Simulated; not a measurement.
# Magnetic order in a calculation of EuMg

EuMg in the orthorhombic space group Pmma. Collinear spins, PBEsol+U. Arrows show the moments; their direction in space is only a way to draw them. Other atoms are drawn small. Thin lines mark a cell that repeats in the calculation.

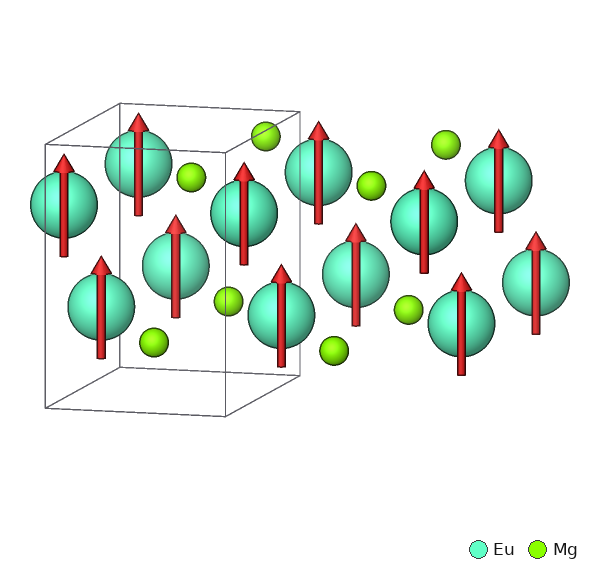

The Eu atoms carry 7.03 μB each, as the program attributes them to the atoms. All Eu moments point the same way: the order is ferromagnetic. Whether this order is the lowest in energy takes runs of other orders to tell.

Run time: 67 s on 4 threads of Arm Neoverse V1, shared host (SCF, PBEsol+U, spin-polarised, EuMg, 4 atoms, k-mesh 8×10×8, cutoff 420 eV).
